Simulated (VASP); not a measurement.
Workfunction calculation, with input and output: Zn (part 1 of 2)

Zn (slab, 6 atoms in the cell), computed with Kohn-Sham DFT of a periodic cell, PBE, VASP PAW PBE potentials, recommended, no spin polarisation (VASP 6.6.1).

The structure derives from a Materials Project entry. It belongs to a series of runs on one base structure; here: field_v_per_ang = 0.3; the (0 0 1) slab of Zn, cut from the database cell, not relaxed.

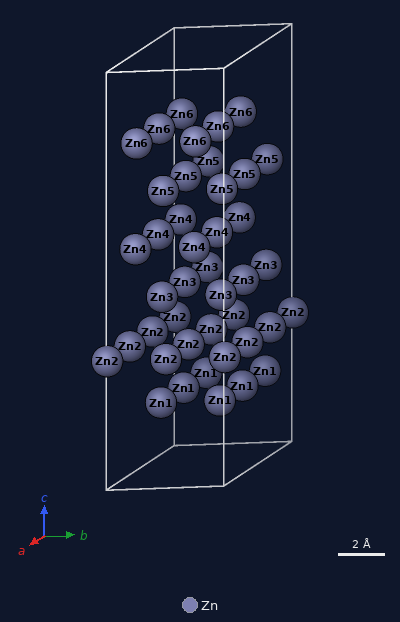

**Figure 1.** The structure as given in the input (spheres-only view of the 3 × 2 repeat of the cell, with the vacuum cut short, seen slightly off an axis; atoms are numbered from 1 in the order of the input).

## INCAR
```
PREC = Accurate
ENCUT = 520
EDIFF = 1E-7
ISMEAR = -1
SIGMA = 0.05
LREAL = F
LASPH = T
NELM = 60
ALGO = Normal
ISIF = 2
LWAVE = F
LCHARG = F
LDIPOL = T
IDIPOL = 3
DIPOL = 0.5 0.5 0.500
GGA = PE
EFIELD = 0.3
LVHAR = T
LVACPOTAV = T
```

## KPOINTS
```
Automatic mesh
0
Gamma
  12 12 1
```

## POSCAR
```
Zn
1.0
    2.6169740200      0.0000000000      0.0000000000
   -1.3084870100      2.2681701736      0.0000000000
    0.0000000000      0.0000000000     27.1587934876
Zn
6
Direct
    0.3393536486      0.6787072973      0.2761536518
    0.0115275509      0.0230551018      0.3651252919
    0.3508811995      0.7017623991      0.4550417640
    0.6902348482      0.3804696963      0.5449582360
    0.3624087504      0.7248175009      0.6339298761
    0.7017623991      0.4035247981      0.7238463482
```

Command:
```bash
cat potpaw_PBE.64/Zn/POTCAR > POTCAR
mpirun -np 1 vasp_std > vasp.out
```

## OSZICAR
```
N       E                     dE             d eps       ncg     rms          rms(c)
DAV:   1     0.498700341660E+03    0.49870E+03   -0.35929E+04  3722   0.223E+03
DAV:   2     0.399413008533E+02   -0.45876E+03   -0.45018E+03  3698   0.467E+02
DAV:   3    -0.729232031569E+01   -0.47234E+02   -0.46926E+02  3937   0.167E+02
DAV:   4    -0.835440843452E+01   -0.10621E+01   -0.10594E+01  4062   0.252E+01
DAV:   5    -0.836377799546E+01   -0.93696E-02   -0.93672E-02  4169   0.194E+00    0.817E+00
DAV:   6    -0.138142556271E+03   -0.12978E+03   -0.93147E+02  7208   0.296E+02    0.102E+02
DAV:   7    -0.141958461003E+02    0.12395E+03   -0.67655E+02  5295   0.990E+01    0.166E+01
DAV:   8    -0.690808566723E+01    0.72878E+01   -0.10905E+02  4272   0.649E+01    0.706E+00
DAV:   9    -0.689223218391E+01    0.15853E-01   -0.11541E+01  4150   0.300E+01    0.383E+00
DAV:  10    -0.696129541073E+01   -0.69063E-01   -0.20191E+00  4166   0.282E+01    0.384E+00
DAV:  11    -0.689467282799E+01    0.66623E-01   -0.57997E-01  4180   0.147E+01    0.334E+00
DAV:  12    -0.690862802935E+01   -0.13955E-01   -0.12447E-01  4047   0.554E+00    0.312E+00
DAV:  13    -0.683662096442E+01    0.72007E-01   -0.10727E-01  4184   0.346E+00    0.280E+00
DAV:  14    -0.679801756963E+01    0.38603E-01   -0.26683E-02  4185   0.250E+00    0.263E+00
DAV:  15    -0.676101833956E+01    0.36999E-01   -0.19661E-02  5208   0.224E+00    0.241E+00
DAV:  16    -0.668526775614E+01    0.75751E-01   -0.66743E-02  5423   0.441E+00    0.209E+00
DAV:  17    -0.668688687068E+01   -0.16191E-02   -0.88126E-03  3815   0.685E-01    0.211E+00
DAV:  18    -0.666173871836E+01    0.25148E-01   -0.68857E-03  5675   0.144E+00    0.202E+00
DAV:  19    -0.668388040380E+01   -0.22142E-01   -0.29569E-03  4075   0.967E-01    0.207E+00
DAV:  20    -0.661143122271E+01    0.72449E-01   -0.41580E-02  4058   0.345E+00    0.189E+00
DAV:  21    -0.653544802711E+01    0.75983E-01   -0.67841E-02  4121   0.456E+00    0.186E+00
DAV:  22    -0.647359136868E+01    0.61857E-01   -0.11675E-01  4212   0.594E+00    0.198E+00
DAV:  23    -0.646924717897E+01    0.43442E-02   -0.31305E-02  4069   0.134E+00    0.201E+00
DAV:  24    -0.647155816017E+01   -0.23110E-02   -0.23162E-03  3904   0.540E-01    0.205E+00
DAV:  25    -0.646757072643E+01    0.39874E-02   -0.43759E-04  4171   0.379E-01    0.205E+00
DAV:  26    -0.644414308739E+01    0.23428E-01   -0.13138E-02  5084   0.215E+00    0.202E+00
DAV:  27    -0.644032162662E+01    0.38215E-02   -0.40427E-03  4235   0.140E+00    0.205E+00
DAV:  28    -0.644088154966E+01   -0.55992E-03   -0.91626E-04  3908   0.315E-01    0.203E+00
DAV:  29    -0.644066155715E+01    0.21999E-03   -0.72112E-05  4130   0.192E-01    0.200E+00
DAV:  30    -0.642984413543E+01    0.10817E-01   -0.79602E-03  4958   0.256E+00    0.187E+00
DAV:  31    -0.642644254122E+01    0.34016E-02   -0.94356E-04  3951   0.637E-01    0.172E+00
DAV:  32    -0.641976700650E+01    0.66755E-02   -0.15673E-03  4073   0.878E-01    0.152E+00
DAV:  33    -0.641085295464E+01    0.89141E-02   -0.31122E-03  4040   0.152E+00    0.118E+00
DAV:  34    -0.640168917899E+01    0.91638E-02   -0.52794E-03  4236   0.182E+00    0.835E-01
DAV:  35    -0.640046800916E+01    0.12212E-02   -0.28550E-03  3974   0.396E-01    0.764E-01
DAV:  36    -0.640068439975E+01   -0.21639E-03   -0.25775E-04  3984   0.216E-01    0.781E-01
DAV:  37    -0.640056938874E+01    0.11501E-03   -0.24910E-05  4049   0.751E-02    0.778E-01
DAV:  38    -0.640031760863E+01    0.25178E-03   -0.50074E-05  4125   0.247E-01    0.747E-01
DAV:  39    -0.639989068935E+01    0.42692E-03   -0.91946E-05  4092   0.210E-01    0.723E-01
DAV:  40    -0.639393145818E+01    0.59592E-02   -0.80008E-03  4544   0.201E+00    0.416E-01
DAV:  41    -0.639293364899E+01    0.99781E-03   -0.12907E-03  4247   0.536E-01    0.296E-01
DAV:  42    -0.639295491104E+01   -0.21262E-04   -0.27373E-04  4239   0.324E-01    0.304E-01
DAV:  43    -0.639290665777E+01    0.48253E-04   -0.10514E-04  5001   0.285E-01    0.285E-01
DAV:  44    -0.639266936327E+01    0.23729E-03   -0.31246E-04  4062   0.232E-01    0.245E-01
DAV:  45    -0.639251376342E+01    0.15560E-03   -0.96936E-05  4079   0.203E-01    0.216E-01
DAV:  46    -0.639231424577E+01    0.19952E-03   -0.78279E-05  4051   0.233E-01    0.184E-01
DAV:  47    -0.639202838767E+01    0.28586E-03   -0.27574E-04  4119   0.577E-01    0.123E-01
DAV:  48    -0.639190637431E+01    0.12201E-03   -0.27888E-04  4082   0.366E-01    0.710E-02
DAV:  49    -0.639185705202E+01    0.49322E-04   -0.16348E-04  4034   0.394E-01    0.263E-02
DAV:  50    -0.639187019922E+01   -0.13147E-04   -0.17142E-04  5144   0.190E-01    0.113E-02
DAV:  51    -0.639187720610E+01   -0.70069E-05   -0.94136E-05  3996   0.247E-01    0.260E-02
DAV:  52    -0.639187982568E+01   -0.26196E-05   -0.85638E-06  4893   0.372E-02    0.269E-02
DAV:  53    -0.639187753623E+01    0.22895E-05   -0.77208E-06  4091   0.843E-02    0.182E-02
DAV:  54    -0.639187719138E+01    0.34485E-06   -0.17780E-06  4083   0.269E-02    0.146E-02
DAV:  55    -0.639187701951E+01    0.17187E-06   -0.10422E-06  3882   0.387E-02    0.114E-02
DAV:  56    -0.639187661221E+01    0.40730E-06   -0.90736E-07  4148   0.262E-02    0.781E-03
DAV:  57    -0.639187631450E+01    0.29771E-06   -0.89049E-07  4101   0.207E-02    0.540E-03
DAV:  58    -0.639187630739E+01    0.71104E-08   -0.45855E-07  3630   0.910E-03
   1 F= -.63918763E+01 E0= -.63858313E+01  d E =-.120900E-01
```

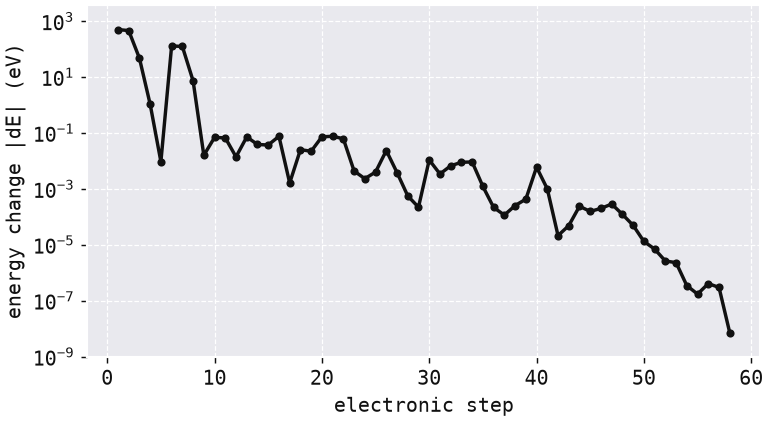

**Figure 2.** Convergence of the self-consistent field: energy change |dE| against the electronic step. It takes 58 electronic steps. The density is held fixed in the first few steps, and dE rises again when its update begins.

## Parts of OUTCAR
```
PREC = Accurate
   ENCUT = 520
   EDIFF = 1E-7
   ISMEAR = -1
   LREAL = F
   LASPH = T
   NELM = 60
   ISIF = 2
   GGA = PE

 ion  position               nearest neighbor table
   1  0.339  0.679  0.276-   2 2.84   2 2.86   2 2.86
   2  0.012  0.023  0.365-   1 2.84   1 2.86   1 2.86   3 2.86   3 2.86   3 2.89
   3  0.351  0.702  0.455-   4 2.86   4 2.86   2 2.86   2 2.86   4 2.89   2 2.89
   4  0.690  0.380  0.545-   5 2.84   5 2.86   5 2.86   3 2.86   3 2.86   3 2.89
   5  0.362  0.725  0.634-   4 2.84   4 2.86   4 2.86   6 2.86   6 2.86   6 2.89
   6  0.702  0.404  0.724-   5 2.86   5 2.86   5 2.89

  LATTYP: Found a base centered orthorhombic cell.
 ALAT       =     2.6169740200
 B/A-ratio  =     1.7334296453
 C/A-ratio  =    10.3779377556

  Lattice vectors:

 A1 = (   1.3084870100,  -2.2681701736,   0.0000000000)
 A2 = (   1.3084870100,   2.2681701736,   0.0000000000)
 A3 = (   0.0000000000,   0.0000000000,  27.1587934876)

Analysis of symmetry for initial positions (statically):
=====================================================================
 Subroutine PRICEL returns:
 Original cell was already a primitive cell.

 Routine SETGRP: Setting up the symmetry group for a
 base centered orthorhombic supercell.

 Subroutine GETGRP returns: Found  2 space group operations
 (whereof  2 operations were pure point group operations)
 out of a pool of  8 trial point group operations.

The static configuration has the point symmetry C_1h.

Analysis of symmetry for dynamics (positions and initial velocities):
=====================================================================
 An external electric field (EFIELD) may reduce the allowed symmetry operations
 Subroutine PRICEL returns:
 Original cell was already a primitive cell.

 Routine SETGRP: Setting up the symmetry group for a
 base centered orthorhombic supercell.

 Subroutine GETGRP returns: Found  2 space group operations
 (whereof  2 operations were pure point group operations)
 out of a pool of  8 trial point group operations.

The dynamic configuration has the point symmetry C_1h.

 Subroutine INISYM returns: Found  2 space group operations
 (whereof  2 operations are pure point group operations),
 and found     1 'primitive' translations

----------------------------------------------------------------------------------------

                                     Primitive cell

  volume of cell :     161.2076

  direct lattice vectors                    reciprocal lattice vectors
     2.616974020  0.000000000  0.000000000     0.382120721  0.220442013  0.000000000
    -1.308487010  2.268170174  0.000000000     0.000000000  0.440884027  0.000000000
     0.000000000  0.000000000 27.158793488     0.000000000  0.000000000  0.036820487

  length of vectors
     2.616974020  2.618536651 27.158793488     0.441147285  0.440884027  0.036820487

  position of ions in fractional coordinates (direct lattice)
     0.339353649  0.678707297  0.276153652
     0.011527551  0.023055102  0.365125292
     0.350881200  0.701762399  0.455041764
     0.690234848  0.380469696  0.544958236
     0.362408750  0.724817501  0.633929876
     0.701762399  0.403524798  0.723846348

  ion indices of the primitive-cell ions
   primitive index   ion index
                 1           1
                 2           2
                 3           3
                 4           4
                 5           5
                 6           6

----------------------------------------------------------------------------------------

 KPOINTS: Automatic mesh

Automatic generation of k-mesh.
 Grid dimensions read from file:
 generate k-points for:   12   12    1

 Generating k-lattice:

  Cartesian coordinates                     Fractional coordinates (reciprocal lattice)
     0.031843393  0.018370168  0.000000000     0.083333333  0.000000000  0.000000000
     0.000000000  0.036740336  0.000000000     0.000000000  0.083333333  0.000000000
     0.000000000  0.000000000  0.036820487     0.000000000  0.000000000  1.000000000

  Length of vectors
     0.036762274  0.036740336  0.036820487

  Shift w.r.t. Gamma in fractional coordinates (k-lattice)
     0.000000000  0.000000000  0.000000000

 Subroutine IBZKPT returns following result:
 ===========================================

 Found     43 irreducible k-points:

 Following reciprocal coordinates:
            Coordinates               Weight
  0.000000  0.000000  0.000000      1.000000
  0.083333 -0.000000  0.000000      4.000000
  0.166667 -0.000000  0.000000      4.000000
  0.250000 -0.000000  0.000000      4.000000
  0.333333  0.000000  0.000000      4.000000
  0.416667  0.000000  0.000000      4.000000
  0.500000 -0.000000  0.000000      2.000000
  0.000000  0.083333  0.000000      2.000000
  0.083333  0.083333  0.000000      4.000000
  0.166667  0.083333  0.000000      4.000000
  0.250000  0.083333  0.000000      4.000000
  0.333333  0.083333  0.000000      4.000000
  0.416667  0.083333  0.000000      4.000000
  0.500000  0.083333  0.000000      4.000000
 -0.416667  0.083333  0.000000      4.000000
 -0.333333  0.083333  0.000000      4.000000
 -0.250000  0.083333  0.000000      4.000000
 -0.166667  0.083333  0.000000      2.000000
  0.000000  0.166667  0.000000      2.000000
  0.083333  0.166667  0.000000      4.000000
  0.166667  0.166667  0.000000      4.000000
  0.250000  0.166667  0.000000      4.000000
  0.333333  0.166667  0.000000      4.000000
  0.416667  0.166667  0.000000      4.000000
 [... further k-points ...]
   k-points           NKPTS =     43   k-points in BZ     NKDIM =     43   number of bands    NBANDS=     43
   number of dos      NEDOS =    301   number of ions     NIONS =      6
   total plane-waves  NPLWV =  84000
   dimension x,y,z NGX =    20 NGY =   20 NGZ =  210
   dimension x,y,z NGXF=    40 NGYF=   40 NGZF=  420
   ions per type =               6
   NGX,Y,Z   is equivalent  to a cutoff of  12.71, 12.70, 12.85 a.u.
   NGXF,Y,Z  is equivalent  to a cutoff of  25.41, 25.40, 25.71 a.u.
 SYSTEM =  unknown system
   PREC   = accura    normal or accurate (medium, high low for compatibility)
   ISTART =      0    job   : 0-new  1-cont  2-samecut
   ICHARG =      2    charge: 1-file 2-atom 10-const
   ISPIN  =      1    spin polarized calculation?
   LNONCOLLINEAR =      F non collinear calculations
   LSORBIT =      F    spin-orbit coupling
   LASPH  =      T    aspherical Exc in radial PAW
   ENCUT  =  520.0 eV  38.22 Ry    6.18 a.u.   4.87  4.87 50.50*2*pi/ulx,y,z
   NELM   =     60;   NELMIN=  2; NELMDL= -5     # of ELM steps
   EDIFF  = 0.1E-06   stopping-criterion for ELM
   LREAL  =      F    real-space projection
   EDIFFG = 0.1E-05   stopping-criterion for IOM
   NSW    =      0    number of steps for IOM
   IBRION =     -1    ionic relax: 0-MD 1-quasi-New 2-CG
   NFREE  =      0    steps in history (QN), initial steepest desc. (CG)
   ISIF   =      2    stress and relaxation
   ISYM   =      2    0-nonsym 1-usesym 2-fastsym
   POTIM  = 0.5000    time-step for ionic-motion
   TEBEG  =    0.0;   TEEND  =   0.0 temperature during run
   PSTRESS=    0.0 pullay stress
   NELECT =      72.0000    total number of electrons
   NUPDOWN=      -1.0000    fix difference up-down
   EMIN   =  10.00;   EMAX   =-10.00  energy-range for DOS
   EFERMI =   0.00;   METHOD = LEGACY
   ISMEAR =    -1;   SIGMA  =   0.05  broadening in eV -4-tet -1-fermi 0-gaus
   EFERMI_NEDOS =   21; number of points for ismear=-14 and -15
   IALGO  =     38    algorithm
   IMIX   =      4    mixing-type and parameters
     AMIX     =   0.40;   BMIX     =  1.00
     AMIX_MAG =   1.60;   BMIX_MAG =  1.00
  volume/ion in A,a.u.               =      26.87       181.31
  Fermi-wavevector in a.u.,A,eV,Ry     =   1.251384  2.364772 21.306195  1.565961
  Thomas-Fermi vector in A             =   2.385334
   LORBIT       =      0    0 simple, 1 ext, 2 COOP (PROOUT), +10 PAW based schemes
   GGA     = PE    functional components
   LHFCALC =     F    Hartree Fock is set to
   AEXX    =    0.0000 exact exchange contribution
   IVDW    =     0    specifies the selected vdW correction
   LEPSILON=     F    determine dielectric tensor
   LRPA    =     F    only Hartree local field effects (RPA)
 non-spin polarized calculation
```

Timing: the VASP run behind this took 13 min of wall time on one MPI rank of Intel Xeon Platinum 8559C (Emerald Rapids). The host was shared with other jobs.
